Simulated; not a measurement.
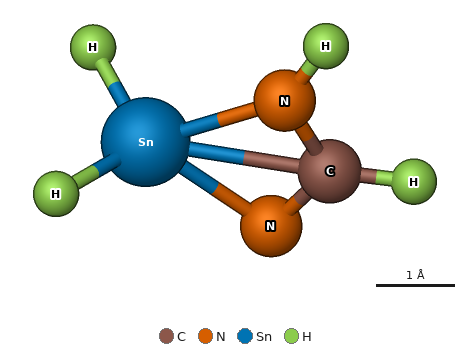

Fig. 1: The input geometry (ball-and-stick view, seen at a tilt). Sticks mark near contacts. Bond lengths as drawn: C–H 1.10 Å, C–N 1.29 to 1.37 Å, C–Sn 2.41 Å, H–N 1.01 Å, H–Sn 1.71 Å and N–Sn 2.07 to 2.09 Å.

# Run report: CH4N2Sn, molecular dynamics (part 1 of 2)

System: CH4N2Sn.
Method: RKS BLYP-d4/def2-SVP.

The geometry comes from this level: PBE0-D4/def2-TZVP. Figures and captions count atoms from 1; the log counts them from 0 in places.

## Log
```
Functional definition: BLYP
  name "BLYP"
  cite "Becke, Phys. Rev. A 38, 3098 (1988) doi:10.1103/PhysRevA.38.3098"
  cite "Lee, Yang & Parr, Phys. Rev. B 37, 785 (1988) doi:10.1103/PhysRevB.37.785"
  parameter beta = 0.0042
  parameter a = 0.04918
  parameter b = 0.132
  parameter c = 0.2533
  parameter d = 0.349
  exchange = b88_x(beta = beta)
  correlation = lyp_c(a = a, b = b, c = c, d = d)
1025 factors; their error is unknown
mean field evaluation 1: about -9892.1814 eV, gradient 7.6e1 eV
mean field evaluation 2: about -9735.3201 eV, gradient 1.9e2 eV
mean field evaluation 4: about -9902.2639 eV, gradient 3.9e1 eV
mean field evaluation 8: about -9905.7013 eV, gradient 2.7e-1 eV
mean field evaluation 16: about -9905.6525 eV, gradient 1.9e-3 eV
mean field -9905.65249191 eV, -364.0260147854 hartree, gradient 7.6e-6 eV, S^2 0.000000; 0 other end points of the search recorded, 0 dependent functions left out
the calculation of the forces begins
reference -9905.65282265 eV, -364.0260269397 hartree; 23, 23 occupied and 65, 65 virtual orbitals, 1025 factors
md step     0: t =     0.00 fs  T =  1000.0 K  F+E_penalty+E_count = -9906.03555591 eV  E_kin = 0.775560 eV  conserved = -9905.25999591 eV  (29 SCF iters)
these checks for a lower state are left out or cut short: starts, cluster_reference, orbital_swaps, neighbouring_geometries, increment
1025 factors; their error is unknown
mean field -9905.59255934 eV, -364.0238123038 hartree, gradient 1.1e-5 eV, S^2 0.000000; 0 other end points of the search recorded, 0 dependent functions left out
the calculation of the forces begins
reference -9905.59289056 eV, -364.0238244762 hartree; 23, 23 occupied and 65, 65 virtual orbitals, 1025 factors
md step     1: t =     2.00 fs  T =   938.4 K  F+E_penalty+E_count = -9905.97406478 eV  E_kin = 0.727824 eV  conserved = -9905.24624499 eV  (32 SCF iters, 7 dispersion substeps)
[... from here on the SCF iterations and repeated set-up lines of each step are left out, up to the last step ...]
md step     2: t =     4.00 fs  T =   755.1 K  F+E_penalty+E_count = -9905.83395806 eV  E_kin = 0.585591 eV  conserved = -9905.24841325 eV  (32 SCF iters, 7 dispersion substeps)
md step     3: t =     6.00 fs  T =   508.6 K  F+E_penalty+E_count = -9905.63436388 eV  E_kin = 0.394448 eV  conserved = -9905.24008773 eV  (32 SCF iters, 7 dispersion substeps)
md step     4: t =     8.00 fs  T =   329.8 K  F+E_penalty+E_count = -9905.48498957 eV  E_kin = 0.255802 eV  conserved = -9905.22956491 eV  (32 SCF iters, 7 dispersion substeps)
md step     5: t =    10.00 fs  T =   316.6 K  F+E_penalty+E_count = -9905.49362851 eV  E_kin = 0.245508 eV  conserved = -9905.24879271 eV  (31 SCF iters, 7 dispersion substeps)
md step     6: t =    12.00 fs  T =   294.1 K  F+E_penalty+E_count = -9905.46225020 eV  E_kin = 0.228113 eV  conserved = -9905.23521722 eV  (31 SCF iters, 7 dispersion substeps)
md step     7: t =    14.00 fs  T =   347.8 K  F+E_penalty+E_count = -9905.51584687 eV  E_kin = 0.269711 eV  conserved = -9905.24778897 eV  (31 SCF iters, 7 dispersion substeps)
md step     8: t =    16.00 fs  T =   373.1 K  F+E_penalty+E_count = -9905.53228783 eV  E_kin = 0.289363 eV  conserved = -9905.24536831 eV  (31 SCF iters, 7 dispersion substeps)
md step     9: t =    18.00 fs  T =   385.7 K  F+E_penalty+E_count = -9905.52973564 eV  E_kin = 0.299121 eV  conserved = -9905.23403941 eV  (32 SCF iters, 7 dispersion substeps)
md step    10: t =    20.00 fs  T =   510.0 K  F+E_penalty+E_count = -9905.63949862 eV  E_kin = 0.395523 eV  conserved = -9905.24873560 eV  (30 SCF iters, 7 dispersion substeps)
md step    11: t =    22.00 fs  T =   583.0 K  F+E_penalty+E_count = -9905.68981759 eV  E_kin = 0.452141 eV  conserved = -9905.24423565 eV  (31 SCF iters, 7 dispersion substeps)
md step    12: t =    24.00 fs  T =   646.1 K  F+E_penalty+E_count = -9905.73813639 eV  E_kin = 0.501062 eV  conserved = -9905.24582533 eV  (32 SCF iters, 7 dispersion substeps)
md step    13: t =    26.00 fs  T =   709.0 K  F+E_penalty+E_count = -9905.77995948 eV  E_kin = 0.549910 eV  conserved = -9905.24137542 eV  (32 SCF iters, 7 dispersion substeps)
md step    14: t =    28.00 fs  T =   775.6 K  F+E_penalty+E_count = -9905.83275822 eV  E_kin = 0.601562 eV  conserved = -9905.24549179 eV  (31 SCF iters, 7 dispersion substeps)
md step    15: t =    30.00 fs  T =   831.6 K  F+E_penalty+E_count = -9905.87336656 eV  E_kin = 0.644953 eV  conserved = -9905.24605188 eV  (32 SCF iters, 7 dispersion substeps)
md step    16: t =    32.00 fs  T =   822.7 K  F+E_penalty+E_count = -9905.86678552 eV  E_kin = 0.638070 eV  conserved = -9905.24990337 eV  (31 SCF iters, 7 dispersion substeps)
md step    17: t =    34.00 fs  T =   734.0 K  F+E_penalty+E_count = -9905.78037892 eV  E_kin = 0.569261 eV  conserved = -9905.23575420 eV  (32 SCF iters, 7 dispersion substeps)
md step    18: t =    36.00 fs  T =   707.1 K  F+E_penalty+E_count = -9905.76651069 eV  E_kin = 0.548430 eV  conserved = -9905.24604615 eV  (30 SCF iters, 7 dispersion substeps)
md step    19: t =    38.00 fs  T =   668.0 K  F+E_penalty+E_count = -9905.72581184 eV  E_kin = 0.518040 eV  conserved = -9905.23905804 eV  (32 SCF iters, 7 dispersion substeps)
md step    20: t =    40.00 fs  T =   680.4 K  F+E_penalty+E_count = -9905.72975064 eV  E_kin = 0.527662 eV  conserved = -9905.23679175 eV  (32 SCF iters, 7 dispersion substeps)
md step    21: t =    42.00 fs  T =   748.2 K  F+E_penalty+E_count = -9905.79585343 eV  E_kin = 0.580250 eV  conserved = -9905.25409053 eV  (32 SCF iters, 7 dispersion substeps)
md step    22: t =    44.00 fs  T =   696.2 K  F+E_penalty+E_count = -9905.73066144 eV  E_kin = 0.539908 eV  conserved = -9905.23321231 eV  (32 SCF iters, 7 dispersion substeps)
md step    23: t =    46.00 fs  T =   658.8 K  F+E_penalty+E_count = -9905.71942263 eV  E_kin = 0.510967 eV  conserved = -9905.25479395 eV  (32 SCF iters, 7 dispersion substeps)
md step    24: t =    48.00 fs  T =   503.5 K  F+E_penalty+E_count = -9905.58017286 eV  E_kin = 0.390496 eV  conserved = -9905.23949333 eV  (32 SCF iters, 7 dispersion substeps)
md step    25: t =    50.00 fs  T =   382.1 K  F+E_penalty+E_count = -9905.47712184 eV  E_kin = 0.296346 eV  conserved = -9905.23339813 eV  (31 SCF iters, 7 dispersion substeps)
md step    26: t =    52.00 fs  T =   421.5 K  F+E_penalty+E_count = -9905.51135057 eV  E_kin = 0.326868 eV  conserved = -9905.23982532 eV  (32 SCF iters, 7 dispersion substeps)
md step    27: t =    54.00 fs  T =   517.1 K  F+E_penalty+E_count = -9905.58786049 eV  E_kin = 0.401040 eV  conserved = -9905.24553673 eV  (31 SCF iters, 7 dispersion substeps)
md step    28: t =    56.00 fs  T =   566.3 K  F+E_penalty+E_count = -9905.63006565 eV  E_kin = 0.439219 eV  conserved = -9905.25365019 eV  (32 SCF iters, 7 dispersion substeps)
md step    29: t =    58.00 fs  T =   467.8 K  F+E_penalty+E_count = -9905.54210440 eV  E_kin = 0.362840 eV  conserved = -9905.24614242 eV  (32 SCF iters, 7 dispersion substeps)
these checks for a lower state are left out or cut short: starts, cluster_reference, orbital_swaps, neighbouring_geometries, increment
1025 factors; their error is unknown
mean field -9905.03544946 eV, -364.0033388936 hartree, gradient 1.5e-5 eV, S^2 0.000000; 0 other end points of the search recorded, 0 dependent functions left out
the calculation of the forces begins
reference -9905.03578207 eV, -364.0033511165 hartree; 23, 23 occupied and 65, 65 virtual orbitals, 1025 factors
1025 factors; their error is unknown
mean field evaluation 256: about -9899.2787 eV, gradient 3.7e1 eV
mean field -9905.03544946 eV, -364.0033388936 hartree, gradient 2.4e-5 eV, S^2 0.000000; 1 other end points of the search recorded, 0 dependent functions left out
the calculation of the forces begins
reference -9905.03578207 eV, -364.0033511165 hartree; 23, 23 occupied and 65, 65 virtual orbitals, 1025 factors
md step    30: t =    60.00 fs  T =   314.3 K  F+E_penalty+E_count = -9905.40992394 eV  E_kin = 0.243775 eV  conserved = -9905.23626169 eV  (32 SCF iters, 7 dispersion substeps)
```

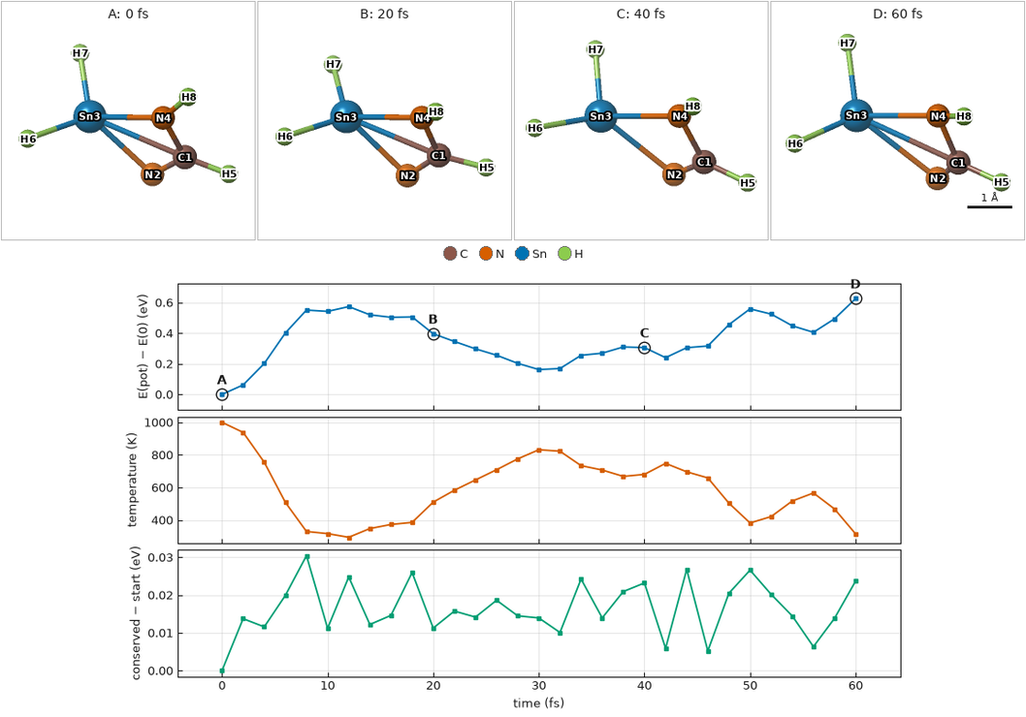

Fig. 2: Frames of the molecular dynamics (ball-and-stick, seen at a tilt) above the curves, on which the letters mark them. The trajectory kept here has 31 frames over 60 fs. The temperature starts at 1000 K, ranges from 294 to 1000 K and averages 607 K over the second half. The potential energy ends 0.626 eV above its first value. The conserved quantity stays within 0.03 eV. After an unweighted best fit of the last frame on the first, the root-mean-square displacement is 0.25 Å.

```
Total energy: -9905.41025655 eV, -364.0171127999 hartree
Atom 0 at    -0.927513     0.275537    -0.986824 Å, force    -3.369129    -3.530042     1.192406 eV/Å
Atom 1 at    -0.008988     0.991202    -1.411181 Å, force     3.112740     2.209687    -0.039277 eV/Å
Atom 2 at     1.111929     0.255866     0.653283 Å, force    -1.310086    -0.029249    -0.675729 eV/Å
Atom 3 at    -0.822464    -0.676691     0.064919 Å, force    -0.367865     1.749026    -1.572018 eV/Å
Atom 4 at    -1.980192     0.233447    -1.513408 Å, force     1.284736     0.285352     0.302612 eV/Å
Atom 5 at     1.042423     1.225093     2.162208 Å, force     0.037944    -0.161231    -0.386306 eV/Å
Atom 6 at     2.137764    -1.125382     0.870266 Å, force     0.393691    -0.059544     0.058804 eV/Å
Atom 7 at    -1.775884    -1.042559     0.178594 Å, force     0.217970    -0.463999     1.119508 eV/Å
Dipole moment:     0.026949    -0.138741     0.447904 e Å
```

## Trajectory as extended XYZ (Å, eV, eV/Å), 31 frames, from step=0 to step=30
```
8
Properties=species:S:1:pos:R:3:forces:R:3 step=0 time_fs=0.0 energy=-9906.03556 temperature=1000.0
C    -0.7908    0.1874   -0.9377   -0.5020  -0.1844  -0.2083
N     0.2009    0.9953   -1.1292    0.4617   1.1635  -1.1431
Sn    1.0632    0.2540    0.6036    1.1248   0.1099   0.8397
N    -0.8085   -0.5739    0.1969   -0.4681  -0.3875   0.3839
H    -1.6195    0.1182   -1.6519   -0.4845  -0.0530  -0.4007
H     1.1358    1.1651    2.0457    0.0272   0.2051   0.3887
H     2.3552   -0.8569    0.4989    0.3180  -0.2888  -0.0019
H    -1.4440   -1.3462    0.3178   -0.4771  -0.5648   0.1416
8
Properties=species:S:1:pos:R:3:forces:R:3 step=1 time_fs=2.0 energy=-9905.97407 temperature=938.4
C    -0.7920    0.1798   -0.9488    1.6840   0.4216   1.4373
N     0.2245    1.0151   -1.1218   -0.9070  -0.1402  -0.8247
Sn    1.0613    0.2536    0.6003    1.0838   0.4352   1.3625
N    -0.8131   -0.5922    0.2293   -1.5345  -0.3750  -1.2481
H    -1.5603    0.1260   -1.6861   -1.3356  -0.2470  -0.9511
H     1.1119    1.1881    2.0713    0.0371  -0.0604   0.0256
H     2.3907   -0.7994    0.4620    0.3517  -0.3634   0.0178
H    -1.5505   -1.3220    0.3268    0.6205   0.3293   0.1806
8
Properties=species:S:1:pos:R:3:forces:R:3 step=2 time_fs=4.0 energy=-9905.83396 temperature=755.1
C    -0.7878    0.1737   -0.9554    1.5321   0.7678   0.9965
N     0.2455    1.0346   -1.1167   -1.9190  -1.1492  -0.6010
Sn    1.0599    0.2533    0.5975    1.2124   0.5368   1.7942
N    -0.8219   -0.6115    0.2583   -1.8752   0.1130  -2.4450
H    -1.5522    0.1244   -1.7567   -0.3197  -0.2546   0.2220
H     1.0894    1.2089    2.0979    0.0575  -0.2843  -0.2790
H     2.4398   -0.7558    0.4258    0.1563  -0.2632   0.0600
H    -1.6333   -1.2853    0.3427    1.1556   0.5337   0.2523
8
Properties=species:S:1:pos:R:3:forces:R:3 step=3 time_fs=6.0 energy=-9905.63436 temperature=508.6
C    -0.7786    0.1700   -0.9588    0.9119   0.8713   0.3177
N     0.2613    1.0509   -1.1132   -2.5094  -1.8194  -0.4554
Sn    1.0588    0.2533    0.5953    1.3665   0.4337   2.0352
N    -0.8359   -0.6304    0.2806   -0.7494   1.3420  -3.2458
H    -1.5563    0.1130   -1.8188    0.5983  -0.1897   1.2985
H     1.0690    1.2187    2.1138    0.0834  -0.3971  -0.4261
H     2.4949   -0.7223    0.3918   -0.1555  -0.0952   0.1169
H    -1.6719   -1.2280    0.3683    0.4541  -0.1457   0.3589
8
Properties=species:S:1:pos:R:3:forces:R:3 step=4 time_fs=8.0 energy=-9905.48499 temperature=329.8
C    -0.7665    0.1691   -0.9611    0.6215   0.7598   0.3738
N     0.2702    1.0621   -1.1110   -2.6893  -2.1661  -0.3494
Sn    1.0582    0.2534    0.5937    1.4475   0.2360   2.0931
N    -0.8519   -0.6457    0.2939    0.9483   2.4897  -3.6829
H    -1.5375    0.0944   -1.8311    0.6488  -0.1172   1.3575
H     1.0519    1.2134    2.1134    0.1116  -0.3827  -0.3961
H     2.5440   -0.6925    0.3624   -0.4247   0.0350   0.1669
H    -1.6930   -1.1764    0.4076   -0.6638  -0.8547   0.4371
8
Properties=species:S:1:pos:R:3:forces:R:3 step=5 time_fs=10.0 energy=-9905.49363 temperature=316.6
C    -0.7524    0.1706   -0.9623    0.7160   0.5182   1.2059
N     0.2717    1.0674   -1.1098   -2.4895  -2.2000  -0.2659
Sn    1.0580    0.2535    0.5928    1.4557   0.0276   2.0027
N    -0.8653   -0.6542    0.2971    0.7767   2.1803  -3.4806
H    -1.4939    0.0713   -1.7915   -0.1517  -0.1010   0.3738
H     1.0390    1.1933    2.0978    0.1394  -0.2451  -0.1950
H     2.5768   -0.6613    0.3393   -0.5574   0.0828   0.1919
H    -1.7396   -1.1575    0.4637    0.1108  -0.2629   0.1671
8
Properties=species:S:1:pos:R:3:forces:R:3 step=6 time_fs=12.0 energy=-9905.46225 temperature=294.1
C    -0.7360    0.1738   -0.9596    0.7196   0.1899   2.1690
N     0.2664    1.0667   -1.1093   -1.9492  -1.9249  -0.2110
Sn    1.0583    0.2537    0.5926    1.3623  -0.1634   1.8109
N    -0.8767   -0.6566    0.2907    0.3083   1.5945  -2.8007
H    -1.4560    0.0443   -1.7375   -1.2437  -0.1571  -0.9783
H     1.0315    1.1639    2.0747    0.1573  -0.0163   0.1350
H     2.5884   -0.6269    0.3236   -0.5236   0.0376   0.1822
H    -1.7820   -1.1486    0.5263    1.1689   0.4396  -0.3071
8
Properties=species:S:1:pos:R:3:forces:R:3 step=7 time_fs=14.0 energy=-9905.51585 temperature=347.8
C    -0.7173    0.1776   -0.9499   -1.2030  -0.5663   1.2554
N     0.2556    1.0606   -1.1093   -1.1014  -1.3350  -0.2048
Sn    1.0591    0.2538    0.5929    1.1619  -0.2738   1.6383
N    -0.8871   -0.6546    0.2766    1.0738   1.5747  -2.1545
H    -1.4657    0.0113   -1.7209   -0.7150   0.0571  -0.6203
H     1.0300    1.1339    2.0568    0.1591   0.2172   0.4670
H     2.5799   -0.5910    0.3148   -0.3205  -0.0980   0.1355
H    -1.7797   -1.1228    0.5771    0.9452   0.4241  -0.5166
8
Properties=species:S:1:pos:R:3:forces:R:3 step=8 time_fs=16.0 energy=-9905.53229 temperature=373.1
C    -0.7024    0.1796   -0.9361   -3.7468  -1.4940  -0.3133
N     0.2418    1.0509   -1.1100   -0.1136  -0.5421  -0.2748
Sn    1.0602    0.2538    0.5938    0.8872  -0.1822   1.6306
N    -0.8947   -0.6483    0.2565    2.7695   1.9418  -1.8423
H    -1.5028   -0.0196   -1.7281    0.4460   0.4217   0.3598
H     1.0346    1.1121    2.0568    0.1491   0.3235   0.6003
H     2.5591   -0.5589    0.3112    0.0119  -0.2980   0.0640
H    -1.7411   -1.0808    0.6082   -0.4033  -0.1707  -0.2242
8
Properties=species:S:1:pos:R:3:forces:R:3 step=9 time_fs=18.0 energy=-9905.52974 temperature=385.7
C    -0.6996    0.1768   -0.9234   -4.9171  -1.7834  -1.2287
N     0.2277    1.0396   -1.1113    0.6611   0.1348  -0.3902
Sn    1.0616    0.2538    0.5952    0.6563   0.1481   1.8014
N    -0.8946   -0.6367    0.2313    3.2319   1.5285  -1.0884
H    -1.5229   -0.0344   -1.7215    0.7785   0.5603   0.5780
H     1.0449    1.1026    2.0797    0.1355   0.2342   0.4339
H     2.5387   -0.5381    0.3100    0.3396  -0.4886   0.0046
H    -1.7179   -1.0453    0.6308   -0.8859  -0.3339  -0.1107
8
Properties=species:S:1:pos:R:3:forces:R:3 step=10 time_fs=20.0 energy=-9905.63950 temperature=510.0
C    -0.7125    0.1683   -0.9145   -4.2189  -0.9621  -1.6808
N     0.2153    1.0287   -1.1138    0.9068   0.3865  -0.4809
Sn    1.0633    0.2538    0.5972    0.6314   0.5456   1.9589
N    -0.8855   -0.6207    0.2030    1.6602  -0.0939   0.8259
H    -1.5132   -0.0277   -1.6927    0.1938   0.4311   0.0170
H     1.0604    1.1022    2.1194    0.1156   0.0206   0.0876
H     2.5313   -0.5359    0.3091    0.4535  -0.5633   0.0038
H    -1.7287   -1.0225    0.6491    0.2575   0.2355  -0.7315
```

Timing: the run behind this (8 atoms in its input) took 38 s on 2 threads of Arm Neoverse V2. Command: `dft run in.yaml --threads 2 --pin off --events-out ev --progress --plain --max-ram 4352MiB`. The host was shared with other jobs. The program was a development build.
